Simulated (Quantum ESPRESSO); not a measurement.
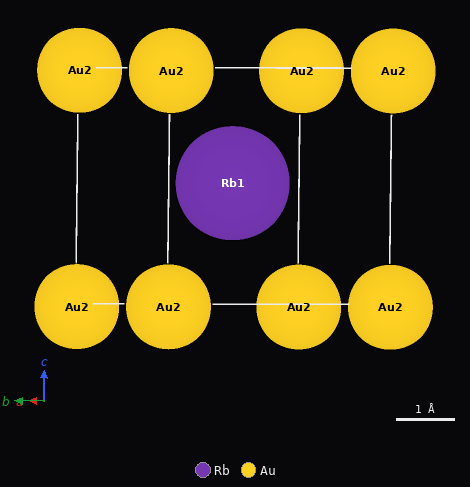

The input geometry (spheres-only view of the cell of the calculation, seen at an oblique angle; atoms are numbered from 1 in the order of the input). An atom can appear more than once, as a periodic image.

**Geometry relaxation of RbAu (part 1 of 4)**

RbAu (2 atoms in the cell), computed with Kohn-Sham DFT of a periodic cell, PBE with D3(BJ) two-body, SG15 PBE 1.2, no spin polarisation (Quantum ESPRESSO 7.5).

The structure derives from an entry of the Crystallography Open Database.

### Input file
```
&CONTROL
  calculation = 'relax'
  prefix = 'pwscf'
  outdir = './tmp'
  pseudo_dir = './pseudo'
  tprnfor = .true.
  disk_io = 'low'
  nstep = 40
  forc_conv_thr = 0.0004
  etot_conv_thr = 1d-05
/
&SYSTEM
  ibrav = 0
  nat = 2
  ntyp = 2
  ecutwfc = 70
  nbnd = 21
  occupations = 'smearing'
  smearing = 'gaussian'
  degauss = 0.01469973
  vdw_corr = 'grimme-d3'
  dftd3_version = 4
  dftd3_threebody = .false.
/
&ELECTRONS
  conv_thr = 1d-05
  electron_maxstep = 120
  mixing_beta = 0.5
  mixing_ndim = 16
/
&IONS
  ion_dynamics = 'bfgs'
/
ATOMIC_SPECIES
Rb    85.4678 Rb_ONCV_PBE-1.2.upf
Au   196.9666 Au_ONCV_PBE-1.2.upf
CELL_PARAMETERS angstrom
   4.0658197200    0.0274150400   -0.0612024900
   0.0274150400    4.1344381200    0.0039256700
  -0.0612024900    0.0039256700    4.0795183800
ATOMIC_POSITIONS angstrom
Rb     2.0454461495    2.0928139689    2.0587987298
Au     4.0026022555    4.1558542761    3.9745636102
K_POINTS automatic
3 3 3 0 0 0
```

Run on 1 thread of Intel Xeon (Sapphire Rapids), 16 GiB of memory available, shared host.

Run as:
```bash
OMP_NUM_THREADS=1 pw.x -in pw.in > pw.out
```

### What the program printed
```
This program is part of the open-source Quantum ESPRESSO suite
     for quantum simulation of materials; please cite
         "P. Giannozzi et al., J. Phys.:Condens. Matter 21 395502 (2009);
         "P. Giannozzi et al., J. Phys.:Condens. Matter 29 465901 (2017);
         "P. Giannozzi et al., J. Chem. Phys. 152 154105 (2020);
          URL
     in publications or presentations arising from this work. More details at

     G-vector sticks info
     --------------------
     sticks:   dense  smooth     PW     G-vecs:    dense   smooth      PW
     Sum        1337    1337    371                36613    36613    5387

     Using Slab Decomposition

     bravais-lattice index     =            0
     lattice parameter (alat)  =       7.6843  a.u.
     unit-cell volume          =     462.6495 (a.u.)^3
     number of atoms/cell      =            2
     number of atomic types    =            2
     number of electrons       =        28.00
     number of Kohn-Sham states=           21
     kinetic-energy cutoff     =      70.0000  Ry
     charge density cutoff     =     280.0000  Ry
     scf convergence threshold =      1.0E-05
     mixing beta               =       0.5000
     number of iterations used =           16  plain     mixing
     energy convergence thresh.=      1.0E-05
     force convergence thresh. =      4.0E-04
     Exchange-correlation= PBE
                           (   1   4   3   4   0   0   0)
     nstep                     =           40

     celldm(1)=   7.684331  celldm(2)=   0.000000  celldm(3)=   0.000000
     celldm(4)=   0.000000  celldm(5)=   0.000000  celldm(6)=   0.000000

     crystal axes: (cart. coord. in units of alat)
               a(1) = (   0.999864   0.006742  -0.015051 )
               a(2) = (   0.006742   1.016739   0.000965 )
               a(3) = (  -0.015051   0.000965   1.003233 )

     reciprocal axes: (cart. coord. in units 2 pi/alat)
               b(1) = (  1.000407 -0.006648  0.015015 )
               b(2) = ( -0.006648  0.983582 -0.001046 )
               b(3) = (  0.015015 -0.001046  0.997004 )

     PseudoPot. # 1 for Rb read from file:
     Rb_ONCV_PBE-1.2.upf
     Pseudo is Norm-conserving, Zval =  9.0
     Generated using ONCVPSP code by D. R. Hamann
     Using radial grid of  602 points,  6 beta functions with:
                l(1) =   0
                l(2) =   0
                l(3) =   1
                l(4) =   1
                l(5) =   2
                l(6) =   2

     PseudoPot. # 2 for Au read from file:
     Au_ONCV_PBE-1.2.upf
     Pseudo is Norm-conserving, Zval = 19.0
     Generated using ONCVPSP code by D. R. Hamann
     Using radial grid of  602 points,  8 beta functions with:
                l(1) =   0
                l(2) =   0
                l(3) =   1
                l(4) =   1
                l(5) =   2
                l(6) =   2
                l(7) =   3
                l(8) =   3

     atomic species   valence    mass     pseudopotential
     Rb                9.00    85.46780     Rb( 1.00)
     Au               19.00   196.96660     Au( 1.00)

     No symmetry found

   Cartesian axes

     site n.     atom                  positions (alat units)
         1        Rb     tau(   1) = (   0.5030149   0.5146636   0.5062986  )
         2        Au     tau(   2) = (   0.9843176   1.0220052   0.9774224  )

     --------------------------------------------
     DFT-D3 Dispersion Correction (no 3-body):
     --------------------------------------------
       Reference C6 values for interpolation:

         atom   Coordination number   C6
         Rb         0.000         12277.55
         Rb         0.974           952.52
         Au         0.000           684.71
         Au         0.985           634.31

       Values used:

         atom   Coordination number  R0_AB[au]  C6      C8
         Rb        14.524            4.363    952.52 260868.18
         Au         7.282            3.077    634.31  61970.00

         Molecular C6 ( Ry / a.u.^6 ) =      3085.41

     number of k points=    14  Gaussian smearing, width (Ry)=  0.0147
                       cart. coord. in units 2pi/alat
        k(    1) = (   0.0000000   0.0000000   0.0000000), wk =   0.0740741
        k(    2) = (   0.0050050  -0.0003487   0.3323346), wk =   0.1481481
        k(    3) = (  -0.0022160   0.3278607  -0.0003487), wk =   0.1481481
        k(    4) = (   0.0027890   0.3275119   0.3319859), wk =   0.1481481
        k(    5) = (  -0.0072209   0.3282094  -0.3326834), wk =   0.1481481
        k(    6) = (   0.3334690  -0.0022160   0.0050050), wk =   0.1481481
        k(    7) = (   0.3384739  -0.0025647   0.3373396), wk =   0.1481481
        k(    8) = (   0.3284640  -0.0018672  -0.3273297), wk =   0.1481481
        k(    9) = (   0.3312530   0.3256447   0.0046562), wk =   0.1481481
        k(   10) = (   0.3362580   0.3252960   0.3369909), wk =   0.1481481
        k(   11) = (   0.3262480   0.3259935  -0.3276784), wk =   0.1481481
        k(   12) = (   0.3356849  -0.3300766   0.0053537), wk =   0.1481481
        k(   13) = (   0.3406899  -0.3304254   0.3376883), wk =   0.1481481
        k(   14) = (   0.3306799  -0.3297279  -0.3269809), wk =   0.1481481

     Dense  grid:    36613 G-vectors     FFT dimensions: (  45,  45,  45)

     Initial potential from superposition of free atoms

     starting charge      27.6713, renormalised to      28.0000
     Starting wfcs are random

     Self-consistent Calculation

     iteration #  1     ecut=    70.00 Ry     beta= 0.50
     Davidson diagonalization with overlap
     ethr =  1.00E-02,  avg # of iterations =  8.9

     Threshold (ethr) on eigenvalues was too large:
     Diagonalizing with lowered threshold

     Davidson diagonalization with overlap
     ethr =  9.54E-05,  avg # of iterations =  6.4

     total energy              =    -323.74428478 Ry
     estimated scf accuracy    <       0.02466107 Ry

     iteration #  2     ecut=    70.00 Ry     beta= 0.50
     Davidson diagonalization with overlap
     ethr =  8.81E-05,  avg # of iterations =  2.0

     total energy              =    -323.74670390 Ry
     estimated scf accuracy    <       0.00194400 Ry

     iteration #  3     ecut=    70.00 Ry     beta= 0.50
     Davidson diagonalization with overlap
     ethr =  6.94E-06,  avg # of iterations =  5.7

     total energy              =    -323.74698819 Ry
     estimated scf accuracy    <       0.00025042 Ry

     iteration #  4     ecut=    70.00 Ry     beta= 0.50
     Davidson diagonalization with overlap
     ethr =  8.94E-07,  avg # of iterations =  2.9

     total energy              =    -323.74705693 Ry
     estimated scf accuracy    <       0.00004220 Ry

     iteration #  5     ecut=    70.00 Ry     beta= 0.50
     Davidson diagonalization with overlap
     ethr =  1.51E-07,  avg # of iterations =  2.0

     End of self-consistent calculation

          k = 0.0000 0.0000 0.0000 (  4581 PWs)   bands (ev):

   -97.0181 -48.3406 -48.3369 -48.3317 -19.6986  -3.6854  -3.6790  -3.6670
     3.3606   4.2086   4.2157   4.6874   4.7221   4.7330  11.9592  11.9934
    13.5169  13.7869  13.8211  15.9422  16.1521

          k = 0.0050-0.0003 0.3323 (  4578 PWs)   bands (ev):

   -97.0181 -48.3406 -48.3373 -48.3320 -19.6809  -4.0191  -3.6642  -3.6498
     4.2794   4.2976   4.6561   4.6781   4.7360   4.8733   8.9160  11.9604
    12.3634  12.6501  14.9858  16.0201  17.7979

          k =-0.0022 0.3279-0.0003 (  4583 PWs)   bands (ev):

   -97.0181 -48.3411 -48.3369 -48.3317 -19.6833  -4.0024  -3.6630  -3.6479
     4.2725   4.2846   4.6667   4.6708   4.7539   4.8396   8.8293  11.9508
    12.4914  12.6847  14.9283  16.0553  17.6862

          k = 0.0028 0.3275 0.3320 (  4578 PWs)   bands (ev):

   -97.0181 -48.3411 -48.3373 -48.3320 -19.6668  -3.9607  -3.9197  -3.6213
     4.2257   4.4147   4.5875   4.6414   4.7499   5.4377   9.4893  10.3151
    12.6374  13.4107  15.0080  15.9755  16.0395

          k =-0.0072 0.3282-0.3327 (  4567 PWs)   bands (ev):

   -97.0181 -48.3411 -48.3373 -48.3320 -19.6668  -3.9611  -3.9203  -3.6215
     4.2269   4.4164   4.5883   4.6430   4.7492   5.4434   9.4909  10.2970
    12.6279  13.4300  15.0242  15.9484  16.0254

          k = 0.3335-0.0022 0.0050 (  4580 PWs)   bands (ev):

   -97.0181 -48.3406 -48.3372 -48.3321 -19.6802  -4.0234  -3.6628  -3.6526
     4.2843   4.3005   4.6559   4.6738   4.7334   4.8817   8.9403  11.9470
    12.3733  12.6234  14.9928  16.0099  17.7159

          k = 0.3385-0.0026 0.3373 (  4578 PWs)   bands (ev):

   -97.0181 -48.3406 -48.3375 -48.3324 -19.6637  -3.9670  -3.9345  -3.6299
     4.2500   4.4310   4.5753   4.6179   4.7665   5.5182   9.5476  10.2529
    12.8072  13.1660  14.8666  15.7567  16.0238

          k = 0.3285-0.0019-0.3273 (  4584 PWs)   bands (ev):

   -97.0181 -48.3406 -48.3375 -48.3324 -19.6639  -3.9654  -3.9261  -3.6283
     4.2326   4.4069   4.5500   4.6256   4.7664   5.4531   9.5767  10.4866
    12.7013  13.2402  14.9951  15.9164  15.9862

          k = 0.3313 0.3256 0.0047 (  4572 PWs)   bands (ev):

   -97.0181 -48.3411 -48.3372 -48.3321 -19.6662  -3.9639  -3.9178  -3.6231
     4.2261   4.4120   4.5802   4.6396   4.7521   5.4343   9.5071  10.3721
    12.6294  13.4003  15.0040  15.9612  16.0275

          k = 0.3363 0.3253 0.3370 (  4589 PWs)   bands (ev):

   -97.0181 -48.3411 -48.3375 -48.3324 -19.6500  -3.9173  -3.9074  -3.8832
     4.4469   4.5581   4.5699   4.7507   4.7604   5.8262   9.7849   9.8526
    11.0612  14.0989  14.2115  14.5142  18.1107

          k = 0.3262 0.3260-0.3277 (  4568 PWs)   bands (ev):

   -97.0181 -48.3411 -48.3375 -48.3324 -19.6500  -3.9194  -3.9033  -3.8854
     4.4582   4.5672   4.5704   4.7428   4.7675   5.8078   9.7868   9.8968
    11.0375  14.1401  14.2186  14.2431  18.1798

          k = 0.3357-0.3301 0.0054 (  4570 PWs)   bands (ev):

   -97.0181 -48.3411 -48.3372 -48.3321 -19.6661  -3.9644  -3.9218  -3.6238
     4.2340   4.4217   4.5899   4.6372   4.7518   5.4628   9.4977  10.2700
    12.6725  13.3723  14.9554  15.8884  16.0382

          k = 0.3407-0.3304 0.3377 (  4571 PWs)   bands (ev):

   -97.0181 -48.3411 -48.3375 -48.3324 -19.6499  -3.9160  -3.9071  -3.8843
     4.4402   4.5565   4.5663   4.7497   4.7616   5.8332   9.7951   9.8137
    11.0861  14.1028  14.1677  14.6771  18.0684

          k = 0.3307-0.3297-0.3270 (  4563 PWs)   bands (ev):

   -97.0181 -48.3411 -48.3375 -48.3324 -19.6500  -3.9182  -3.9032  -3.8867
     4.4537   4.5652   4.5688   4.7419   4.7688   5.8152   9.7685   9.8970
    11.0473  14.1140  14.2240  14.3504  18.0965

     the Fermi energy is     7.1425 ev

!    total energy              =    -323.74706326 Ry
     estimated scf accuracy    <       0.00000258 Ry
     smearing contrib. (-TS)   =      -0.00000000 Ry
     internal energy E=F+TS    =    -323.74706326 Ry

     The total energy is F=E-TS. E is the sum of the following terms:
     one-electron contribution =    -193.47799187 Ry
     hartree contribution      =     100.10127946 Ry
     xc contribution           =     -32.81219499 Ry
     ewald contribution        =    -197.51531382 Ry
     DFT-D3 Dispersion         =      -0.04284204 Ry

     convergence has been achieved in   5 iterations

     Forces acting on atoms (cartesian axes, Ry/au):

     atom    1 type  1   force =    -0.00335820   -0.00074494   -0.00491314
     atom    2 type  2   force =     0.00335820    0.00074494    0.00491314

     Total force =     0.008482     Total SCF correction =     0.000111

     BFGS Geometry Optimization
     Energy error            =      7.2E-05 Ry
     Gradient error          =      4.9E-03 Ry/Bohr

     number of scf cycles    =   1
     number of bfgs steps    =   0

     energy             new  =    -323.7470632612 Ry

     new trust radius        =       0.0059976162 bohr
     new conv_thr            =       0.0000100000 Ry

ATOMIC_POSITIONS (angstrom)
Rb               2.0436690684        2.0924197644        2.0561988060
Au               4.0043793366        4.1562484806        3.9771635340

     NEW-OLD atomic charge density approx. for the potential

     Self-consistent Calculation

     iteration #  1     ecut=    70.00 Ry     beta= 0.50
     Davidson diagonalization with overlap
     ethr =  1.00E-06,  avg # of iterations =  4.0

     Threshold (ethr) on eigenvalues was too large:
     Diagonalizing with lowered threshold

     Davidson diagonalization with overlap
     ethr =  2.10E-08,  avg # of iterations =  2.0

     End of self-consistent calculation

          k = 0.0000 0.0000 0.0000 (  4581 PWs)   bands (ev):

   -97.0332 -48.3544 -48.3508 -48.3456 -19.6992  -3.6855  -3.6790  -3.6672
     3.3585   4.2006   4.2072   4.6782   4.7126   4.7234  11.9685  11.9990
    13.5141  13.7774  13.8159  15.9448  16.1527

          k = 0.0050-0.0003 0.3323 (  4578 PWs)   bands (ev):

   -97.0332 -48.3544 -48.3511 -48.3458 -19.6816  -4.0190  -3.6643  -3.6500
     4.2719   4.2912   4.6468   4.6687   4.7268   4.8678   8.9158  11.9662
    12.3613  12.6470  14.9888  16.0198  17.8005

          k =-0.0022 0.3279-0.0003 (  4583 PWs)   bands (ev):

   -97.0332 -48.3549 -48.3508 -48.3456 -19.6840  -4.0022  -3.6631  -3.6482
     4.2667   4.2762   4.6575   4.6617   4.7444   4.8340   8.8289  11.9576
    12.4888  12.6799  14.9323  16.0550  17.6983

          k = 0.0028 0.3275 0.3320 (  4578 PWs)   bands (ev):

   -97.0332 -48.3549 -48.3511 -48.3458 -19.6675  -3.9606  -3.9196  -3.6214
     4.2182   4.4061   4.5783   4.6321   4.7408   5.4331   9.4888  10.3142
    12.6414  13.4092  15.0089  15.9784  16.0407

          k =-0.0072 0.3282-0.3327 (  4567 PWs)   bands (ev):

   -97.0332 -48.3549 -48.3511 -48.3458 -19.6675  -3.9610  -3.9201  -3.6216
     4.2195   4.4079   4.5792   4.6337   4.7401   5.4388   9.4903  10.2960
    12.6317  13.4286  15.0250  15.9513  16.0267

          k = 0.3335-0.0022 0.0050 (  4580 PWs)   bands (ev):

   -97.0332 -48.3544 -48.3510 -48.3460 -19.6809  -4.0232  -3.6630  -3.6528
     4.2763   4.2943   4.6468   4.6646   4.7241   4.8762   8.9399  11.9535
    12.3718  12.6185  14.9965  16.0095  17.7233

          k = 0.3385-0.0026 0.3373 (  4578 PWs)   bands (ev):

   -97.0332 -48.3544 -48.3513 -48.3463 -19.6644  -3.9668  -3.9345  -3.6301
     4.2425   4.4224   4.5662   4.6088   4.7572   5.5137   9.5472  10.2521
    12.8105  13.1651  14.8664  15.7574  16.0262

          k = 0.3285-0.0019-0.3273 (  4584 PWs)   bands (ev):

   -97.0332 -48.3544 -48.3513 -48.3463 -19.6646  -3.9653  -3.9259  -3.6285
     4.2252   4.3986   4.5412   4.6162   4.7573   5.4484   9.5757  10.4857
    12.7049  13.2391  14.9949  15.9190  15.9872

          k = 0.3313 0.3256 0.0047 (  4572 PWs)   bands (ev):

   -97.0332 -48.3549 -48.3510 -48.3460 -19.6669  -3.9638  -3.9177  -3.6233
     4.2187   4.4033   4.5708   4.6303   4.7430   5.4298   9.5067  10.3710
    12.6337  13.3980  15.0066  15.9644  16.0290

          k = 0.3363 0.3253 0.3370 (  4589 PWs)   bands (ev):

   -97.0332 -48.3549 -48.3513 -48.3462 -19.6507  -3.9171  -3.9074  -3.8831
     4.4381   4.5491   4.5607   4.7416   4.7513   5.8228   9.7832   9.8507
    11.0590  14.1024  14.2164  14.5158  18.1099

          k = 0.3262 0.3260-0.3277 (  4568 PWs)   bands (ev):

   -97.0332 -48.3549 -48.3513 -48.3462 -19.6507  -3.9193  -3.9032  -3.8853
     4.4493   4.5582   4.5612   4.7338   4.7583   5.8046   9.7850   9.8956
    11.0346  14.1448  14.2230  14.2446  18.1800

          k = 0.3357-0.3301 0.0054 (  4570 PWs)   bands (ev):

   -97.0332 -48.3549 -48.3510 -48.3460 -19.6668  -3.9642  -3.9217  -3.6240
     4.2265   4.4130   4.5806   4.6278   4.7428   5.4583   9.4973  10.2688
    12.6766  13.3699  14.9578  15.8926  16.0388

          k = 0.3407-0.3304 0.3377 (  4571 PWs)   bands (ev):

   -97.0332 -48.3549 -48.3513 -48.3462 -19.6507  -3.9157  -3.9071  -3.8841
     4.4314   4.5475   4.5571   4.7407   4.7524   5.8299   9.7932   9.8123
    11.0839  14.1064  14.1729  14.6783  18.0674

          k = 0.3307-0.3297-0.3270 (  4563 PWs)   bands (ev):

   -97.0332 -48.3549 -48.3513 -48.3462 -19.6507  -3.9181  -3.9031  -3.8866
     4.4448   4.5561   4.5597   4.7328   4.7596   5.8119   9.7664   9.8961
    11.0445  14.1187  14.2289  14.3511  18.0963

     the Fermi energy is     7.1411 ev

!    total energy              =    -323.74713045 Ry
     estimated scf accuracy    <       0.00000596 Ry
     smearing contrib. (-TS)   =      -0.00000000 Ry
     internal energy E=F+TS    =    -323.74713045 Ry

     The total energy is F=E-TS. E is the sum of the following terms:
     one-electron contribution =    -193.49468170 Ry
     hartree contribution      =     100.13008655 Ry
     xc contribution           =     -32.81633983 Ry
     ewald contribution        =    -197.52335369 Ry
     DFT-D3 Dispersion         =      -0.04284179 Ry

     convergence has been achieved in   1 iterations

     Forces acting on atoms (cartesian axes, Ry/au):

     atom    1 type  1   force =    -0.00306817   -0.00069999   -0.00450671
     atom    2 type  2   force =     0.00306817    0.00069999    0.00450671

     Total force =     0.007774     Total SCF correction =     0.012658
     SCF correction compared to forces is large: reduce conv_thr to get better values
     Energy error            =      6.7E-05 Ry
     Gradient error          =      4.5E-03 Ry/Bohr

     number of scf cycles    =   2
     number of bfgs steps    =   1

     energy             old  =    -323.7470632612 Ry
     energy             new  =    -323.7471304542 Ry

     CASE: energy            _new < energy            _old

     WARNING: bfgs curvature condition failed, Theta= 0.873
     new trust radius        =       0.0065973778 bohr
     new conv_thr            =       0.0000006719 Ry

ATOMIC_POSITIONS (angstrom)
Rb               2.0417188974        2.0919778064        2.0533370133
Au               4.0063295076        4.1566904386        3.9800253267

     NEW-OLD atomic charge density approx. for the potential

     Self-consistent Calculation

     iteration #  1     ecut=    70.00 Ry     beta= 0.50
     Davidson diagonalization with overlap
     ethr =  1.00E-06,  avg # of iterations =  4.0

     Threshold (ethr) on eigenvalues was too large:
     Diagonalizing with lowered threshold

     Davidson diagonalization with overlap
     ethr =  6.45E-08,  avg # of iterations =  1.4

     total energy              =    -323.74719826 Ry
     estimated scf accuracy    <       0.00001787 Ry

     iteration #  2     ecut=    70.00 Ry     beta= 0.50
     Davidson diagonalization with overlap
     ethr =  6.38E-08,  avg # of iterations =  2.0

     total energy              =    -323.74720427 Ry
     estimated scf accuracy    <       0.00000612 Ry
```

Time and hardware: the Quantum ESPRESSO run behind this (2 atoms in its input) took 43 s (wall time) on one thread of Intel Xeon Platinum 8488C (Sapphire Rapids). The machine was shared with other jobs, which can slow a run.
